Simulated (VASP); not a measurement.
System: EuAgSeF.

```
Eu Ag Se F
1.0
     4.15427    0.00000    0.00000
     0.00000    4.15427    0.00000
     0.00000    0.00000    9.21830
Eu Ag Se F
2 2 2 2
Direct
  0.00000 0.50000 0.65242
  0.50000 0.00000 0.34758
  0.50000 0.50000 0.00000
  0.00000 0.00000 0.00000
  0.50000 0.00000 0.80320
  0.00000 0.50000 0.19680
  0.50000 0.50000 0.50000
  0.00000 0.00000 0.50000
```

Space group P4/nmm; not relaxed (largest force 0.5 eV/Å); spin-polarised.

Computed with Kohn-Sham DFT of a periodic cell, PBE, VASP PAW PBE potentials, recommended (VASP).

> Predict the valence pseudo-density and spin density between the atoms.

Eu–F (2.51 Å): ρ is about 0.27 e/Å³ halfway.
The largest spin moments sit on Eu: +6.6 μB (×2) in one cell of 8 atoms: parallel main moments (a ferromagnetic arrangement) in this solution. The cell of the calculation (8 atoms) carries 13.9 μB of net spin moment.

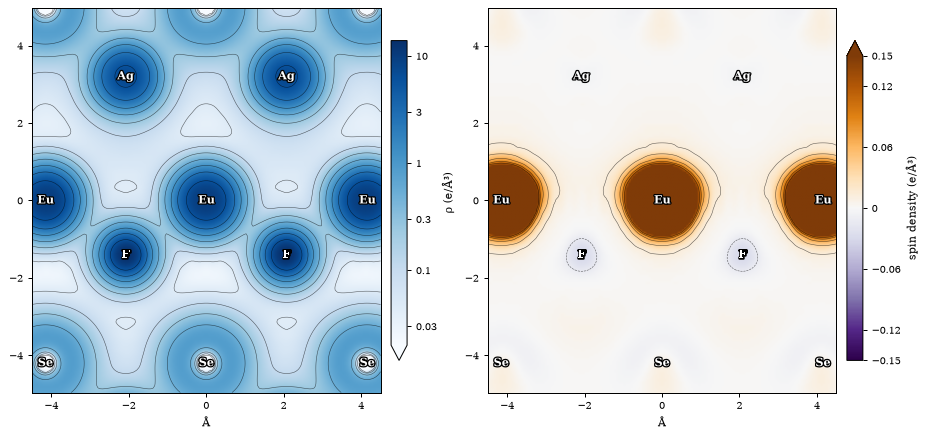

Computed valence pseudo-density and spin density on the (010) plane of the conventional cell, in this order. 

Core electrons are frozen (PAW), and the valence fields are smoothed inside the atomic spheres.

The PBE single point behind this (8 atoms in its input) took 6.7 min of wall time on one MPI rank of AMD EPYC 9R45 (Zen 5). The command was `mpirun -np 1 vasp_std > vasp.out`. The host was shared with other jobs, which can slow a run.
